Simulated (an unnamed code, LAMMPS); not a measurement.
# Site preference of N in place of O in glassy 72SiO2-6Al2O3-22SrO (mol %) (93 atoms): runs compared

At which site of glassy 72SiO2-6Al2O3-22SrO (mol %) (93 atoms) does N in place of O cost least, and what about the site decides it?

Computed with the unnamed code: Kohn-Sham DFT, PBE, PAW (set soft_1), plane waves.

### Step 1. The cell as built

The cell holds 93 atoms: 23 Si, 4 Al, 7 Sr and 59 O. Its edges and angles: a = 11.074 Å, b = 11.074 Å, c = 11.074 Å, α = 90.0°, β = 90.0°, γ = 90.0°. 93 atoms (23 Si, 4 Al, 7 Sr, 59 O) placed at random at 2.81 g/cm³, melted at 4000 K for 10 ps at fixed volume with the Morse and Coulomb pair potential with partial charges (Pedone, Malavasi, Menziani, Cormack and Segre, J. Phys. Chem. B 110, 11780 (2006)). Quenched from 4000 K to 300 K at 10 K/ps and fixed volume, held 10 ps at zero pressure, then minimised at fixed cell.

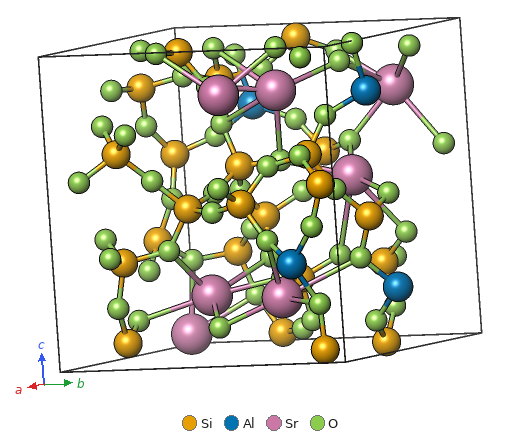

The cell as built. Bonds to atoms that aren't drawn are left out.

Limits known from the start: The quench rate of 10 K/ps is many orders above laboratory rates, so the cell is likely richer in defects and strain than a real sample. The starting topology of bonds comes from the classical model, and needn't be the one that DFT or experiment would give. The Brillouin zone is sampled at Γ only, in a cell whose shortest periodic width is 11 Å.

### Step 2. The reference run

The reference is a single point at the end of the relaxation.

Every defect cell starts from the geometry of this run and is relaxed in the fixed cell.

Its input, with most atom lines left out:

```yaml
crystal:
  lattice:
    - [11.07404, 0.0, 0.0]
    - [0.0, 11.07404, 0.0]
    - [0.0, 0.0, 11.07404]
  atoms:
    - { symbol: Si, position: [0.13234, 0.55669, 0.60323] }
    - { symbol: Si, position: [0.73376, 0.1174, 0.06978] }
    - { symbol: Si, position: [0.38218, 0.56931, 0.21506] }
    - { symbol: Si, position: [0.46792, 0.43037, 0.59044] }
    - { symbol: Si, position: [0.07894, 0.21234, 0.29385] }
    - { symbol: Si, position: [0.86314, 0.60574, 0.50629] }
    - { symbol: Si, position: [0.77694, 0.39364, 0.99284] }
    [... atom lines 8 to 93 left out ...]
kpoints:
  mp_grid: { grid: [1, 1, 1] }
hamiltonian:
  xc: pbe
  pseudopotentials: { kind: paw, paw: { folder: soft_1 } }
scf:
  occupations: { method: fermi_dirac, width: 0.05 }
output:
  forces: true
  stress: true
  populations: intrinsic
  dos:
    method: { smearing: { sigma: 0.15 } }
    de: 0.1
    projected: { site_lists: { Al: [Al], O: [O], Si: [Si], Sr: [Sr] } }
  eigenvalues: true
  write_density: true
  write_potential: true
  volumetric_format: npy
```

| Item | Value |
| --- | --- |
| free energy per atom | -808.3466 eV/atom |
| r.m.s. force component | 0.00695 eV/Å |
| pressure | -1.016 GPa |

Filled and empty levels are parted by 3.62 eV (at Γ alone); a semilocal functional tends to put such gaps too low. In a disordered cell it changes from sample to sample, and tail or defect levels can set it.

### Step 3. The runs

Each row is one run, on 4 threads of Arm Neoverse V1, shared host. The free energy is the program's total, comparable only between runs with the same functional, potentials and atoms.

| run | atoms | outcome | ionic steps, all passes | free energy (eV) | time | host memory (GiB) |
| --- | --- | --- | --- | --- | --- | --- |
| Single point at the start | 93 | converged | - | -75171.575 | 19 s | 1.6 |
| Relaxation | 93 | converged | 9 | -75176.234 | 1.9 min | 1.6 |
| Single point at the relaxed geometry | 93 | converged | - | -75176.234 | 29 s | 1.6 |
| N on a site of O, site O69 | 93 | converged | 18 | -74990.368 | 11 min | 2.7 |
| N on a site of O, site O39 | 93 | converged | 8 | -74990.382 | 6 min | 2.7 |
| N on a site of O, site O84 | 93 | converged | 7 | -74990.186 | 5 min | 2.7 |
| N on a site of O, site O47 | 93 | converged | 10 | -74989.931 | 6.4 min | 2.7 |
| N on a site of O, site O91 | 93 | converged | 8 | -74990.309 | 5.2 min | 2.7 |
| N on a site of O, site O63 | 93 | converged | 9 | -74990.152 | 7.6 min | 2.7 |

Local excerpt of 10 atoms (numbers count through the whole input) about site O39, the cheapest one, after relaxation; x, y, z are measured from there.

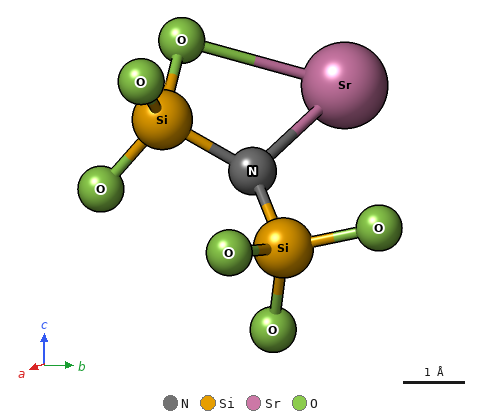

The atoms of the table, within 2.8 Å (arrows a, b, c point along x, y, z); some may hide others.

| atom | x | y | z | distance (Å) | bonds | moment (μB) |
| --- | --- | --- | --- | --- | --- | --- |
| N39 | -0.11 | -0.05 | -0.12 | 0.17 | 4 | 0.35 |
| Si23 | 0.50 | -1.42 | 0.76 | 1.68 | 4 | 0.00 |
| Si9 | 0.88 | 0.88 | -1.20 | 1.73 | 4 | 0.00 |
| Sr33 | -2.19 | 0.77 | 1.05 | 2.55 | 6 | 0.00 |
| O74 | -0.78 | -1.57 | 1.88 | 2.57 | 3 | 0.01 |
| O55 | 0.55 | -2.49 | -0.46 | 2.59 | 3 | 0.20 |
| O80 | 0.54 | 2.45 | -0.82 | 2.64 | 2 | 0.02 |
| O43 | 2.43 | 0.52 | -1.06 | 2.70 | 2 | 0.00 |
| O45 | 0.26 | 0.46 | -2.69 | 2.74 | 2 | 0.02 |
| O62 | 1.85 | -1.27 | 1.61 | 2.76 | 2 | 0.01 |

The column of bonds counts only the pairs O-Si within 2.16 Å, O-Sr within 3.33 Å, O-Al within 2.27 Å, Si-N within 2.12 Å, Sr-N within 3.11 Å; other neighbours, such as metal atoms beside each other in a compound, aren't counted, and periodic images can show an atom twice.

### Step 4. The sites compared

All these cells hold the same atoms, so their energies can be compared with no chemical potential.

| site | neighbours | mean distance (Å) | atoms within 6 Å | energy over the best site (eV) | before relaxation (eV) | gain on relaxing (eV) | moment (μB) |
| --- | --- | --- | --- | --- | --- | --- | --- |
| O39 | Sr2Si2 | 2.22 | 57 | 0.00 | 0.00 | 0.20 | 1.0 |
| O69 | Si2 | 1.63 | 63 | 0.01 | 0.16 | 0.35 | 1.0 |
| O91 | SrAlSi | 2.04 | 62 | 0.07 | 0.07 | 0.20 | 1.0 |
| O84 | SrSi2 | 2.02 | 58 | 0.20 | 0.19 | 0.19 | 1.0 |
| O63 | Si2 | 1.62 | 61 | 0.23 | 0.21 | 0.18 | 1.0 |
| O47 | AlSi | 1.67 | 67 | 0.45 | 0.57 | 0.32 | 1.0 |

Neighbours are those of the relaxed host within 2.16 Å (O-Si), 3.33 Å (O-Sr), 2.27 Å (O-Al); other pairs aren't counted.

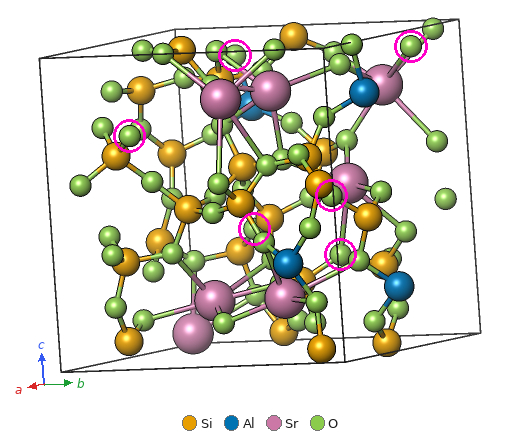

The relaxed cell with the tried sites ringed. Bonds to atoms that aren't drawn are left out. Some periodic images of atoms are drawn too.

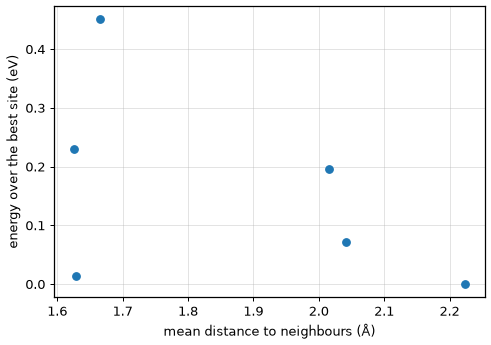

Site energy against the site's surroundings.

### Step 5. Outcome

The cheapest site is O39 (4 neighbours, Sr2Si2); the dearest, O47 (2 neighbours, AlSi), costs 0.45 eV more. O69 lies within 0.02 eV of the cheapest, a tie at this tolerance. By coordination the energies over the best site are 0.01 to 0.45 eV with 2 neighbours, 0.07 to 0.20 eV with 3 neighbours and 0.00 eV with 4 neighbours. Relaxation gains 0.18 to 0.35 eV and leaves the best site the same.

Caveats: Defects are neutral and interact with their images. The reference ran with fermi-dirac smearing of 0.05 eV, but 6 of the 6 defect cells with fermi-dirac smearing of 0.025 eV, spin polarised. In a disordered cell the relaxation can also rearrange atoms far from the site. In the spin-polarised runs the search for a state of lower energy was switched off. Only 6 of the 59 O sites were tried; unless symmetry makes the others alike to these, a cheaper one may exist. A local or semilocal functional tends to spread out the unpaired spin of such defects.

The DFT runs together took 44 min of wall time.

[Logs are printed without paths, hosts, clocks, repeated set-up lines and the standing remarks that a program may print on its own settings, such as how far it seeks lower states.]

[Hosts, paths, dates, database ids (printed as entryN), source tags and the programs' standing remarks are cut or masked in the printed files.]
